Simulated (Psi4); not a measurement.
**C3H3NO (oxazole) at B3LYP/def2-SVP**

What is the vertical ionisation energy of C3H3NO (oxazole) at B3LYP/def2-SVP? 

Program for the calculation: Psi4 1.11.

1 further run of the same task is left out (set aside as unsound or not needed).

**Experimental background.**

NIST CCCBDB quotes, for the gas: dipole moment 1.5 D.

The results are compared with them further down.

## (1) Starting point

C3H3NO has 8 atoms, charge 0, and is taken as a singlet. As SMILES, `c1cocn1`. The shape is that of a PBE0-D4/def2-TZVP optimisation.

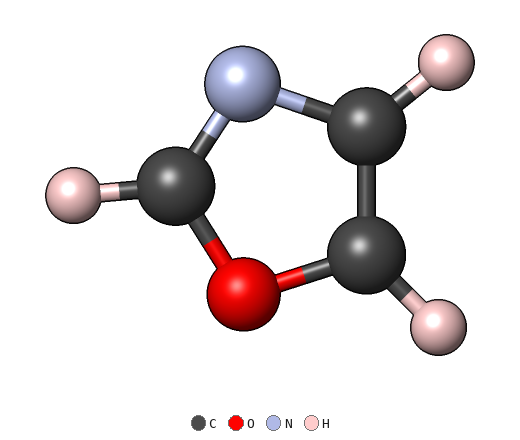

Viewed from a chosen angle; carbon dark grey, oxygen red, nitrogen light blue, hydrogen pink.

## (2) Energy and gradient at B3LYP/def2-SVP

c3h3no.in

```
memory 1.6 GB

molecule molecule1 {
  0 1
  C     -0.061900     0.929600     0.395600
  C      1.003400     0.196300     0.014100
  O      0.543600    -0.991000    -0.459600
  C     -0.792200    -0.904500    -0.335200
  N     -1.214100     0.202900     0.162800
  H     -0.086300     1.920900     0.818200
  H      2.069100     0.345200     0.007300
  H     -1.369200    -1.756600    -0.659100
  symmetry c1
  no_reorient
  no_com
}

set puream true
set e_convergence 1e-09
set d_convergence 1e-08
set scf_type pk
set dft_radial_points 99
set dft_spherical_points 590

energy_value, wavefunction = gradient("b3lyp/def2-SVP", return_wfn=True)
oeprop(wavefunction, "DIPOLE", "WIBERG_LOWDIN_INDICES", "MAYER_INDICES", title="B3LYP")
```

On the command line:

```sh
psi4 c3h3no.in c3h3no.out -n 1
```

c3h3no.out:

```text
[...]
  Running in c1 symmetry.
[...]
  Nuclear repulsion =  164.211462562789649
[...]
  Multiplicity = 1
[...]
  Nalpha       = 18
  Nbeta        = 18
[...]
    Number of basis functions: 85
[...]
   @RKS iter   1:  -245.67901260755892    6.60719e-02   7.37151e-03 DIIS/ADIIS
[...]
   @RKS iter  12:  -245.88930464031762   -9.91918e-12   5.85063e-09 DIIS
[...]
    Orbital Energies [Eh]
    ---------------------
    Doubly Occupied:
       1A    -19.219413     2A    -14.326041     3A    -10.273276
       4A    -10.248256     5A    -10.217113     6A     -1.139051
       7A     -0.921423     8A     -0.769432     9A     -0.634502
      10A     -0.601124    11A     -0.552946    12A     -0.485402
      13A     -0.466816    14A     -0.435056    15A     -0.406261
      16A     -0.331504    17A     -0.293649    18A     -0.261353
[...]
  @RKS Final Energy:  -245.88930464031762
   => Energetics <=
    Nuclear Repulsion Energy =            164.2114625627896487
    One-Electron Energy =                -657.9245947502579384
    Two-Electron Energy =                 274.4205230586209154
    DFT Exchange-Correlation Energy =     -26.5966955114702195
    Empirical Dispersion Energy =           0.0000000000000000
    VV10 Nonlocal Energy =                  0.0000000000000000
    Total Energy =                       -245.8893046403176186
[...]
  -Total Gradient:
     Atom            X                  Y                   Z
    ------   -----------------  -----------------  -----------------
       1        0.007168621345    -0.003859228869    -0.002102662682
       2       -0.007475143807     0.004074631135     0.002186889198
       3       -0.003877765834     0.003329446996     0.001710190103
       4        0.001740573942     0.004534728457     0.001782456003
       5        0.005825420048    -0.005721862678    -0.002801923103
       6       -0.000055139585    -0.007230623180    -0.003061907558
       7       -0.007336583200    -0.001301818062    -0.000069667367
       8        0.004006325417     0.006174982604     0.002356954251
[...]
 Multipole Moments:
 ------------------------------------------------------------------------------------
     Multipole            Electronic (a.u.)      Nuclear  (a.u.)        Total (a.u.)
 ------------------------------------------------------------------------------------
 L = 1.  Multiply by 2.5417464519 to convert [e a0] to [Debye]
 Dipole X            :          5.5770096           -4.9898218            0.5871878
 Dipole Y            :          8.7465990           -8.8246431           -0.0780441
 Dipole Z            :          3.5636762           -3.6354551           -0.0717789
 Magnitude           :                                                    0.5966846
[...]
```

It took 16 s on 1 thread of Intel Xeon 6975P-C (Granite Rapids), shared host; peak memory 0.81 GiB.

## (3) The doublet cation at the same level

job.json

```json
{
  "schema_name": "qcschema_input",
  "schema_version": 1,
  "molecule": {
    "schema_name": "qcschema_molecule",
    "schema_version": 2,
    "symbols": ["C", "C", "O", "C", "N", "H", "H", "H"],
    "geometry": [-0.11697405, 1.75668941, 0.74757565, 1.89615119, 0.37095324, 0.02664514, 1.02725512, -1.87271859, -0.86851813, -1.49704104, -1.70925728, -0.6334362, -2.29431649, 0.38342543, 0.30764741, -0.16308336, 3.62997491, 1.54617392, 3.91003232, 0.65233346, 0.013795, -2.58741301, -3.31949291, -1.24551849],
    "molecular_charge": 1,
    "molecular_multiplicity": 2,
    "fix_symmetry": "c1"
  },
  "driver": "gradient",
  "model": {
    "method": "b3lyp",
    "basis": "def2-SVP"
  },
  "keywords": {
    "reference": "uks",
    "puream": true,
    "e_convergence": 1e-09,
    "d_convergence": 1e-08,
    "scf_type": "pk",
    "dft_radial_points": 99,
    "dft_spherical_points": 590,
    "maxiter": 100,
    "scf_properties": ["QUADRUPOLE", "LOWDIN_CHARGES", "DIPOLE"]
  }
}
```

On the command line:

```sh
psi4 --qcschema job.json -n 1 --memory 1600MB
```

stdout:

```text
[...]
  Running in c1 symmetry.
[...]
  Nuclear repulsion =  164.211462584441165
[...]
  Multiplicity = 2
[...]
  Nalpha       = 18
  Nbeta        = 17
[...]
    Number of basis functions: 85
[...]
   @UKS iter   1:  -245.42434323301916    3.20741e-01   5.48008e-03 ADIIS/DIIS
[...]
   @UKS iter  17:  -245.52940570248313   -1.19371e-12   5.90209e-09 DIIS
[...]
   @S^2 Observed:                7.576806321E-01
[...]
  @UKS Final Energy:  -245.52940570248313
   => Energetics <=
    Nuclear Repulsion Energy =            164.2114625844411648
    One-Electron Energy =                -647.9182524456298324
    Two-Electron Energy =                 264.5092797819571615
    DFT Exchange-Correlation Energy =     -26.3318956232516364
    Empirical Dispersion Energy =           0.0000000000000000
    VV10 Nonlocal Energy =                  0.0000000000000000
    Total Energy =                       -245.5294057024831318
[...]
 Multipole Moments:
 ------------------------------------------------------------------------------------
     Multipole            Electronic (a.u.)      Nuclear  (a.u.)        Total (a.u.)
 ------------------------------------------------------------------------------------
 L = 1.  Multiply by 2.5417464519 to convert [e a0] to [Debye]
 Dipole X            :          0.0083672            0.8217875            0.8301548
 Dipole Y            :         -0.5650262            0.8734873            0.3084611
 Dipole Z            :         -0.2405500            0.3168134            0.0762633
 Magnitude           :                                                    0.8888877
 L = 2.  Multiply by 1.3450342976 to convert [e a0^2] to [Debye ang]
 Quadrupole XX       :       -117.2862933          101.7272608          -15.5590325
 Quadrupole XY       :         -1.9783911            6.1367199            4.1583288
[...]
  -Total Gradient:
     Atom            X                  Y                   Z
    ------   -----------------  -----------------  -----------------
       1        0.091060361388    -0.020110030989    -0.014515414924
       2       -0.043175309629     0.064563524738     0.030223811714
       3       -0.026426240424    -0.011043397012    -0.002921825214
       4       -0.004182177069     0.022821339433     0.009941791532
       5       -0.011520421577    -0.052273216847    -0.021434127353
       6        0.000044092429    -0.010442033262    -0.004436641116
       7       -0.012569701096    -0.002841068889    -0.000376343676
       8        0.006765686291     0.009324989685     0.003519015455
[...]
```

The result, in JSON:

```text
{
 "driver": "gradient",
 "model": {
  "method": "b3lyp",
  "basis": "def2-SVP"
 },
 "success": true,
 "return_result": [0.09106036138790838, -0.02011003098864038, -0.014515414924351565, -0.04317530962923069, 0.06456352473837945, 0.03022381171440338, -0.02642624042365374, -0.011043397012288791, -0.0029218252144445345, -0.004182177069422213, 0.022821339432788024, 0.009941791531663781, -0.011520421577314588, -0.05227321684724667, -0.021434127352956023, 4.409242929169499e-05, -0.01044203326225182, -0.004436641115761683, -0.01256970109637584, -0.0028410688889675753, -0.00037634367551915766, 0.006765686290928108, 0.009324989685176699, 0.0035190154545948343],
 "properties": {
  "calcinfo_nbasis": 85,
  "calcinfo_nmo": 85,
  "calcinfo_nalpha": 18,
  "calcinfo_nbeta": 17,
  "calcinfo_natom": 8,
  "nuclear_repulsion_energy": 164.21146258444116,
  "return_energy": -245.52940570248313,
  "return_gradient": [0.09106036138790838, -0.02011003098864038, -0.014515414924351565, -0.04317530962923069, 0.06456352473837945, 0.03022381171440338, -0.02642624042365374, -0.011043397012288791, -0.0029218252144445345, -0.004182177069422213, 0.022821339432788024, 0.009941791531663781, -0.011520421577314588, -0.05227321684724667, -0.021434127352956023, 4.409242929169499e-05, -0.01044203326225182, -0.004436641115761683, -0.01256970109637584, -0.0028410688889675753, -0.00037634367551915766, 0.006765686290928108, 0.009324989685176699, 0.0035190154545948343],
  "scf_one_electron_energy": -647.9182524456298,
  "scf_two_electron_energy": 264.50927978195716,
  "scf_xc_energy": -26.331895623251636,
  "scf_dipole_moment": [0.8301547635733015, 0.3084610814983909, 0.07626331500688538],
  "scf_total_energy": -245.52940570248313,
  "scf_total_gradient": [0.09106036138790838, -0.02011003098864038, -0.014515414924351565, -0.04317530962923069, 0.06456352473837945, 0.03022381171440338, -0.02642624042365374, -0.011043397012288791, -0.0029218252144445345, -0.004182177069422213, 0.022821339432788024, 0.009941791531663781, -0.011520421577314588, -0.05227321684724667, -0.021434127352956023, 4.409242929169499e-05, -0.01044203326225182, -0.004436641115761683, -0.01256970109637584, -0.0028410688889675753, -0.00037634367551915766, 0.006765686290928108, 0.009324989685176699, 0.0035190154545948343],
  "scf_iterations": 17
 }
}
```

It took 29 s on 1 thread of Intel Xeon 6975P-C (Granite Rapids), shared host; peak memory 0.81 GiB.

## (4) Outcome

Level: B3LYP/def2-SVP.

| quantity | value |
| --- | --- |
| singlet C3H3NO: total energy | -245.88930 Eh |
| singlet C3H3NO: dipole moment | 1.52 D |
| singlet C3H3NO: HOMO energy | -7.11 eV |
| singlet C3H3NO: LUMO energy | -0.18 eV |
| singlet C3H3NO: HOMO–LUMO gap | 6.93 eV |
| singlet C3H3NO: largest force on an atom | 0.452 eV/Å |
| doublet cation: total energy | -245.52941 Eh |
| doublet cation: HOMO energy (highest over α and β) | -14.96 eV |
| doublet cation: LUMO energy (lowest over α and β) | -12.47 eV |
| doublet cation: ⟨S²⟩ | 0.758 |
| doublet cation: largest force on an atom | 4.853 eV/Å |
| vertical ionisation energy (to the doublet cation) | 9.793 eV |

What this shows: The vertical ionisation energy comes to 9.79 eV (226 kcal/mol). The largest force (singlet C3H3NO) is 0.45 eV/Å: the shape isn't a stationary point for this species at this level. The negative HOMO energy of the first species, 7.11 eV, lies 2.68 eV below that difference. At B3LYP/def2-SVP: The measured dipole moment is 1.50 D (NIST CCCBDB); the computed value is 0.02 D (1.1 %) too high.
